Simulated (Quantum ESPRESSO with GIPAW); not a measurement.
# ¹¹⁹Sn powder pattern of SnO₂ at rest

SnO₂ in the hexagonal space group P6₃/mmc. The magnetic shielding tensors come from a GIPAW calculation (PBEsol, Quantum ESPRESSO), after the atoms had been relaxed in the given cell. The plot shows what the Sn site would give in a powder that doesn't spin, from the shielding tensor alone; couplings to other nuclei are left out, and 1.1 ppm of broadening is added. No reference line is used, so all values count from the isotropic shift.

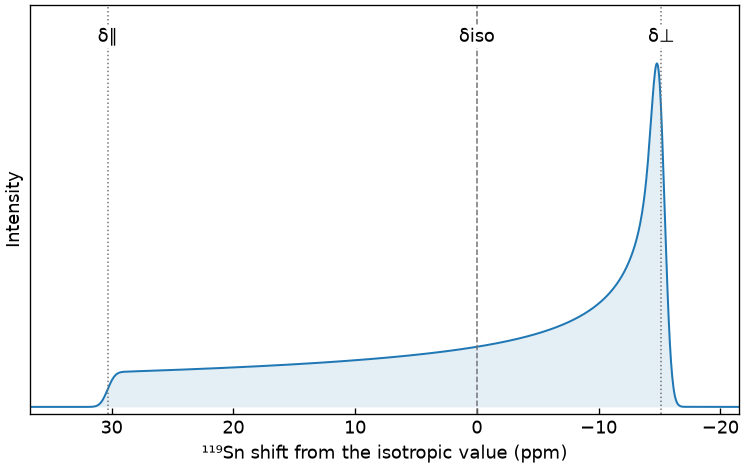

Each Sn atom has six O at 2.11 Å. Two of the three principal shifts coincide, so the pattern has one high edge at δ⊥ = −15.2 ppm, where the field lies across the unique axis, and runs out at δ∥ = 30.3 ppm, where it lies along it. Far more crystallites have the axis across the field than along it, which is why the edge at δ⊥ is the high one. The span is 45.5 ppm. Fast spinning at the magic angle would gather all this into one line at zero, the mean of the three. Spin–orbit coupling, which Sn would call for, is left out. This is not the usual form of SnO₂, which has the space group P4₂/mnm.

Wall times in the study that this comes from, which may hold more runs than are used here (PBEsol, SnO2, 6 atoms, k-mesh 12×12×4, cutoff 55 Ry), all on 4 MPI ranks of Arm Neoverse V1, shared host:

| program | run | wall time |
| --- | --- | --- |
| Quantum ESPRESSO's pw.x | SCF | 3.5 min |
| Quantum ESPRESSO's gipaw.x | NMR shieldings | 18 min |

Each time is that of one step. Some steps read the files of earlier runs, which need not all be listed here.

[This study's Quantum ESPRESSO runs used a patched development version (8.0dev).]
